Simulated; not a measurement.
Run report: CsGdHgSe$_{3}$, density-of-states calculation (part 1 of 3)

The run: density-of-states calculation of CsGdHgSe$_{3}$ (disordered cell, 18 atoms in the cell). Method and program: DFT PBE, scalar-relativistic, plane waves, PAW, spin-polarised.

The structure derives from an entry of the Crystallography Open Database. It belongs to a series of runs on one base structure; here: the glass on a finer mesh. Figures and captions count atoms from 1; the log counts them from 0 in places.

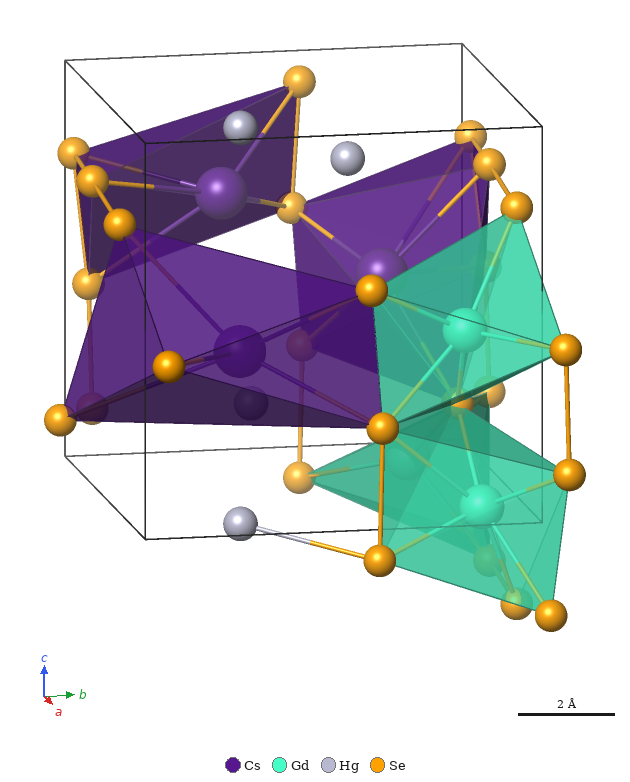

**Figure 1.** The structure as given in the input (polyhedral view of the cell of the calculation, seen slightly off an axis; polyhedra are completed across the faces of the cell). An atom can appear more than once, as a periodic image.

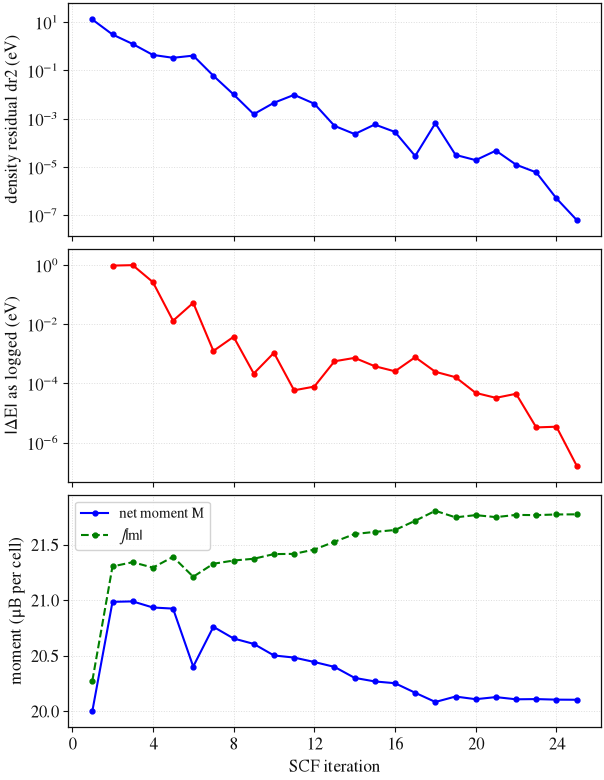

**Figure 2.** Convergence of the self-consistent field: density residual dr2, size of the energy change and magnetic moment against the SCF iteration. The residual falls unevenly and jumps up by a factor of two or more 5 times on the way down. The net moment goes from 20.0 to 20.1 μB per cell.

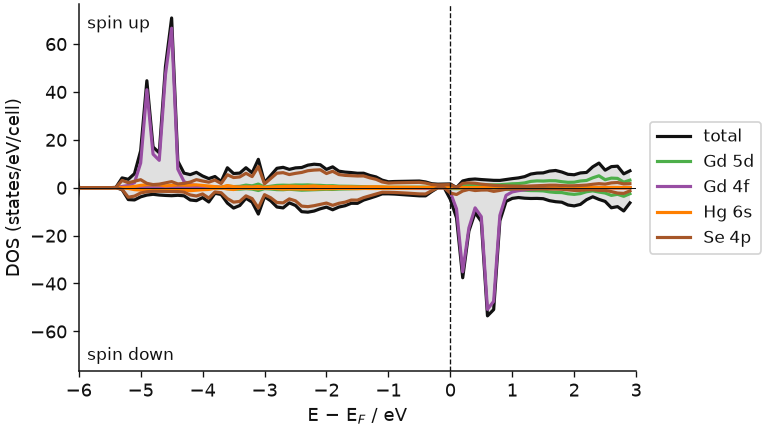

**Figure 3.** Density of states (projected on Löwdin-orthogonalised atomic shells), with energies from the Fermi level. There are states at the Fermi level: a metal at this level of theory.

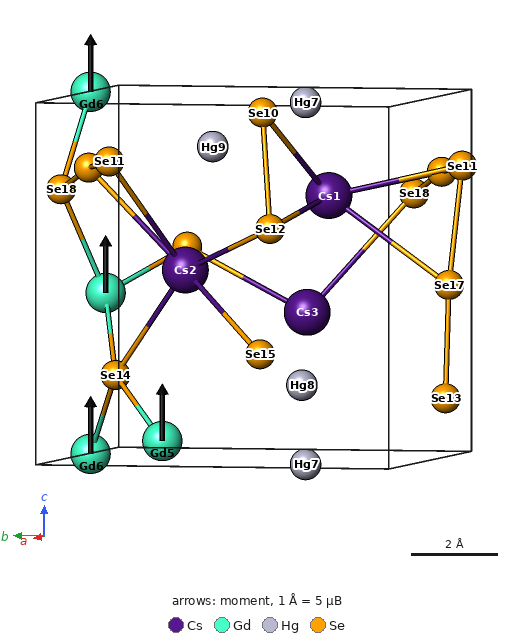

**Figure 4.** Magnetic moments of the sites as black arrows (ball-and-stick view of the cell of the calculation, seen at an oblique angle; atoms are numbered from 1 in the order of the input); small moments hardly show. The run is collinear, so the axis drawn is arbitrary. Site moments: Gd6 (6.84 μB); Gd4 (6.83 μB); Gd5 (6.81 μB); Se12 (−0.18 μB); Se15 (−0.17 μB); Se10 (−0.13 μB). They are counted near the atoms and needn't add up to the moment of the cell.

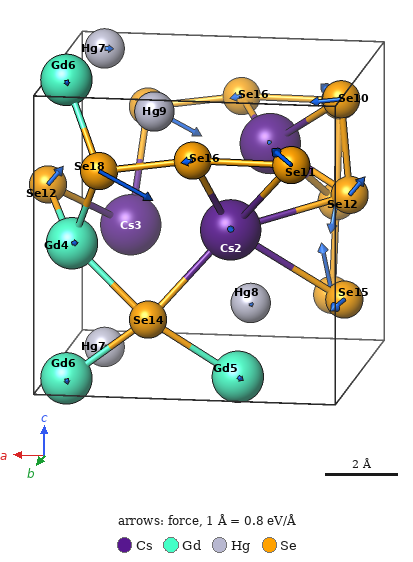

**Figure 5.** Forces on the atoms as blue arrows (ball-and-stick view of the cell of the calculation, seen at an oblique angle; atoms are numbered from 1 in the order of the input); the smallest are left out. The largest act on Se18 (1.40 eV/Å); Se13 (1.35 eV/Å); Se11 (0.83 eV/Å); Se17 (0.77 eV/Å), among others. The geometry is not a stationary point of this energy.

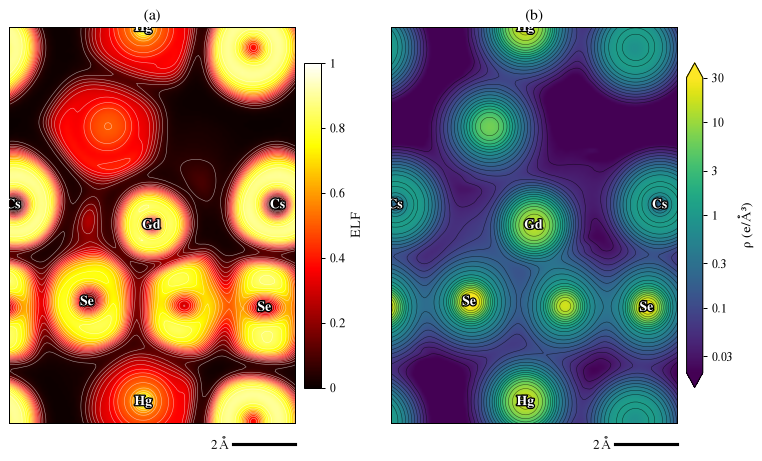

**Figure 6.** (a) ELF; (b) valence electron density on the (110) plane of the calculation cell. The section cuts through Cs, Gd, Hg and Se sites. Away from the nuclei the density in this plane falls to 0.004 e/Å³ at its lowest. The strong features right at Cs, Gd and Hg lie inside the PAW spheres (semicore, d or f shells) and say nothing about bonding. In a PAW calculation such maps are meaningful between the atoms, not at the nuclei.

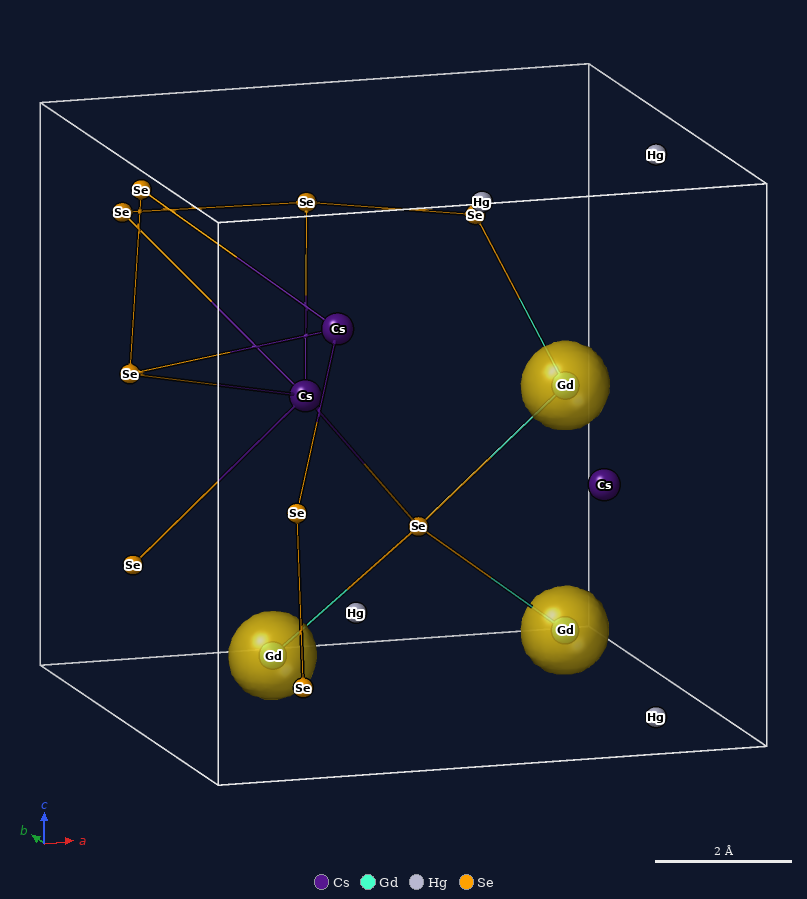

**Figure 7.** Isosurface of the spin density at +1.5 e/Å³ (yellow), seen slightly off an axis. Sticks mark near contacts. The outline is the calculation cell. The cell of the calculation (18 atoms) carries 20.1 μB net.

The input that produced these results follows, with the program's output.

**Input file**
```yaml
crystal:
  lattice:
    - [8.5166484111, 0.0, 0.0]
    - [0.0, 8.5166484111, 0.0]
    - [0.0, 0.0, 8.5166484111]
  atoms:
    - { symbol: Cs, position: [0.3240939061, 0.3281159427, 0.7186766482] }
    - { symbol: Cs, position: [0.3920539363, 0.7189965117, 0.5118165378] }
    - { symbol: Cs, position: [0.7945172155, 0.2794938572, 0.4197086603] }
    - { symbol: Gd, position: [0.9008080076, 0.8256620304, 0.4721597508], spin: 7.59 }
    - { symbol: Gd, position: [0.3564334746, 0.7926493596, 0.036878293], spin: 7.54 }
    - { symbol: Gd, position: [0.912938386, 0.8653900814, 0.0277986066], spin: 7.6 }
    - { symbol: Hg, position: [0.8837026131, 0.263184063, 1.0038328024] }
    - { symbol: Hg, position: [0.3787408469, 0.391946462, 0.1967609334] }
    - { symbol: Hg, position: [0.668085577, 0.5767523979, 0.8679240882] }
    - { symbol: Se, position: [1.0481795941, 0.5808042765, -0.0684034561] }
    - { symbol: Se, position: [0.1470499471, -0.0077403185, 0.7965031309] }
    - { symbol: Se, position: [0.0225000803, 0.5659472717, 0.6088442382] }
    - { symbol: Se, position: [0.1664017046, 0.0347725484, 0.1541175485] }
    - { symbol: Se, position: [0.6435418569, -0.1418410359, 0.2324728892] }
    - { symbol: Se, position: [1.0361884084, 0.5907907845, 0.262998021] }
    - { symbol: Se, position: [0.4765735452, -0.0271346327, 0.795795103] }
    - { symbol: Se, position: [0.152767454, 1.0283217227, 0.466799016] }
    - { symbol: Se, position: [0.7863406867, 0.9788847624, 0.7510930252] }
basis:
  ecutwfc: 420
kpoints:
  mp_grid: { grid: [2, 2, 2] }
hamiltonian:
  xc: pbe
scf:
  occupations: { method: gaussian, width: 0.05 }
  lower_state_search: "off"
  n_extra_bands: 126
output:
  forces: true
  stress: true
  eigenvalues: true
  populations: true
  hubbard: { sites: [{ species: Gd, l: f }] }
  dos: { projected: true, de: 0.05 }
  bader: true
  write_density: true
  write_potential: true
  elf: true
  volumetric_format: npy
magnetization:
  spin_polarized: true
checkpoint:
  read: start.run
  write: ck
  compress: false
  write_wavefunctions: false
  write_every: 100000
```

Launch command:
```bash
dft run input.yaml --threads 8 --pin off --max-ram 14336MiB --backend cpu --events-out ev --progress --plain --runs-dir out
```

**Output**
```
Warning: checkpoint.read: spin seed differs: saved 6eb934834fa2…, current 6fb5c40b012e…; the loaded state replaces the seed-built initial guess (but the starting_ns of a DFT+U solve that opens without the state's occupation matrices), so the run may converge into the producing seed's basin, or, where the symmetry group that follows from this deck's starting moments and starting_ns does not hold the saved magnetisation, lose that magnetisation at its first build. Where atoms have moved since the state was saved, this difference can also decide whether moments are moved with them. A self-consistent run of this deck without the state starts from its starting moments and, under a DFT+U term, its starting_ns
Gd: projections on atomic orbitals take those of the free atom [Kr 4d10] 4f7 5s2 5p6 5d1 6s2, of charge +0.00 (hamiltonian.pseudopotentials.projection_atoms); the dataset's partial waves leave at most 2.5e-4 of an orbital's norm unspanned inside its sphere
scf.n_extra_bands = 126 over 143 filled bands (N_el = 285.0): the run solves 269 bands
Engine: dft, aarch64-unknown-linux-gnu
Pseudopotentials: kind: paw
Pseudopotential: Cs, paw, valence charge 9, recommended cutoff 420 eV (normal), Cs.paw
Pseudopotential: Gd, paw, valence charge 18, recommended cutoff 420 eV (normal), Gd.paw
Pseudopotential: Hg, paw, valence charge 20, recommended cutoff 420 eV (normal), Hg.paw
Pseudopotential: Se, paw, valence charge 16, recommended cutoff 420 eV (normal), Se.paw
Functional definition: PBE
  parameter kappa = 0.804
  parameter beta = 0.06672455060314922
  exchange = pbe_x(kappa = kappa, mu = beta*pi^2/3)
  correlation = pbe_c(beta = beta)
Crystal: 18 atoms, lattice volume = 617.741 Å³
Basis set: ecut = 420 eV, 12053 PW (Γ), exchange–correlation on 120×120×120 points (8 copies of the dense FFT grid, shifted against one another)
Bands: 269, of which v1, the nominal top of the filled ones, is band 143 counted from 1 (142 counted from 0)
Symmetry: 1 space group operations
Space group: P1 (ITA 1), of the structure as read, at distance tolerance 8.5e-5 Å
Magnetic group: BNS 1.1 (UNI 1), of the structure as read, at distance tolerance 8.5e-5 Å
k-points: 8
Non-local potential: Cs, projectors of the file, l = 0: 3, l = 1: 2, l = 2: 2, l = 3: 2
Non-local potential: Gd, projectors of the file, l = 0: 3, l = 1: 2, l = 2: 2, l = 3: 3
Non-local potential: Hg, projectors of the file, l = 0: 3, l = 1: 2, l = 2: 2, l = 3: 1
Non-local potential: Se, projectors of the file, l = 0: 2, l = 1: 2, l = 2: 3, l = 3: 1
PAW form: soft (Blöchl's): semilocal exchange-correlation on the pseudo side does not see the compensation charge
PAW one-centre angular grid: Cs, 194 points (default); XC on 64 Gauss nodes
PAW one-centre angular grid: Gd, 590 points (default); XC on 64 Gauss nodes
PAW one-centre angular grid: Hg, 590 points (default); XC on 64 Gauss nodes
PAW one-centre angular grid: Se, 590 points (default); XC on 64 Gauss nodes
Initial density: read from a saved state, or passed on in memory by an earlier SCF of this step, an earlier step, the calling program or the single point that the run made first
Stability of the state it starts from, as read at its close in the collinear treatment: not read negative (Ritz values of 1 − χ₀K, real part plus size of imaginary part, from 1.0 to 1.3, by its mixing steps under no symmetry); its run was given moments
Starting moments: Σ|m| = 22.73 μB on 3 of 18 sites; this step starts from the density that it was given
Initial wavefunctions: pseudopotential atomic-orbital guess
Functional: x = pbe(κ = 0.804, μ = 0.2195149727645171), c = pbe(β = 0.06672455060314922)
```

Cost: the PBE single point behind this (18 atoms in its input) needed 79 s of wall time on 8 threads of Arm Neoverse V2, with a peak memory of 5.4 GiB. The host was shared, so the time is rough. The program was a development build.
